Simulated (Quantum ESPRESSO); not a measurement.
# Which axis? Three views of Ti₃Sn

Ti₃Sn, hexagonal, space group P6₃/mmc (No. 194); a = 5.826 Å and c = 4.693 Å. This is the relaxed structure, by PBEsol in Quantum ESPRESSO.

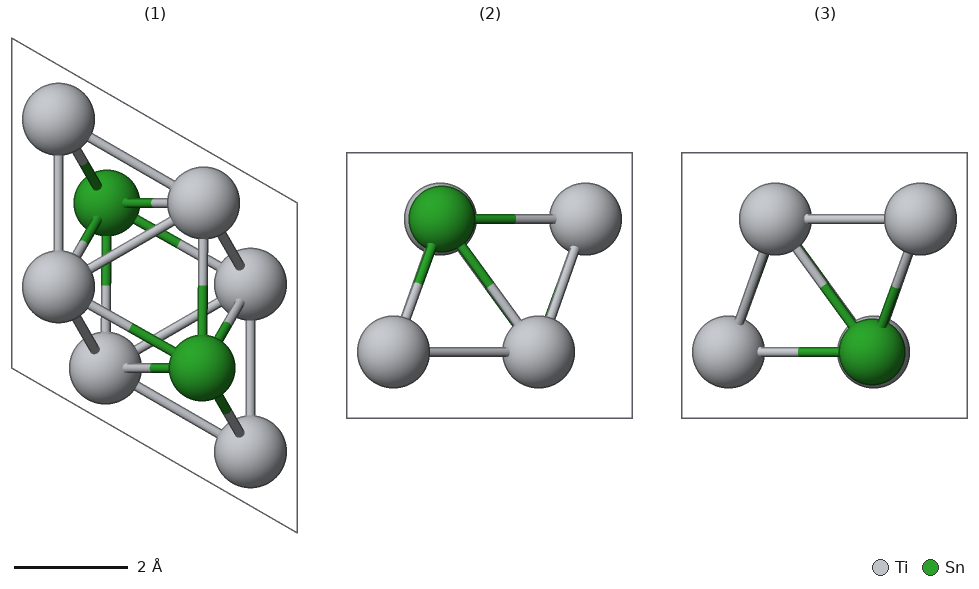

**Which panel looks down c?** Panel (1). Down c the outline of a hexagonal cell is a rhombus with angles of 60° and 120°, 5.83 Å on a side. The other two show rectangles of 5.05 by 4.69 Å, since a and b make an angle of 120° and so one of them is seen foreshortened.

Atoms that lie behind one another merge in such a view: the 8 balls drawn show at 4 places down a, 4 places down b and 8 places down c.

The run (Quantum ESPRESSO's pw.x, cell relaxation, PBEsol, Ti3Sn, 8 atoms, k-mesh 6×6×6, cutoff 612.3 eV) took 5.3 min on 4 MPI ranks of Arm Neoverse V2, shared host.

[This study's Quantum ESPRESSO runs used version 7.5.]
